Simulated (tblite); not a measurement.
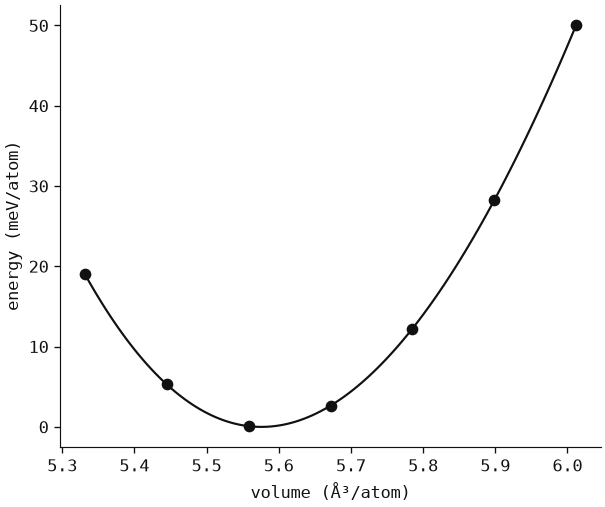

The picture above shows the energy against volume for C, space group Fd-3m (No. 227).

Structure:
```xyz
2
Lattice="0.0000 1.7834 1.7834 1.7834 0.0000 1.7834 1.7834 1.7834 0.0000" Properties=species:S:1:pos:R:3 pbc="T T T"
C     2.6751    2.6751    2.6751
C     1.7834    1.7834    1.7834
```

How it was computed, with tblite 0.8.0: tight-binding or semiempirical theory, no spin polarisation; energies at scaled volumes of the given cell, shape and fractions fixed, counted from the fit's minimum, third-order Birch-Murnaghan fit. Level: GFN1-xTB.

- k mesh: 1×1×1
- occupations: Fermi–Dirac
- smearing width: 0.05 eV
- potentials: the method's own minimal valence basis
- program settings: supercell 4,4,4

What equilibrium volume and bulk modulus follow from the curve?

A third-order Birch–Murnaghan fit gives V0 = 5.58 Å³/atom, B0 = 530 GPa and B′ = 3.7.

Keep in mind: gamma point supercell.

Timing: 8 timed runs behind this took 2.3 to 17 s of wall time each (median 2.5 s), on one thread of Arm Neoverse V2. The hosts were shared with other jobs.
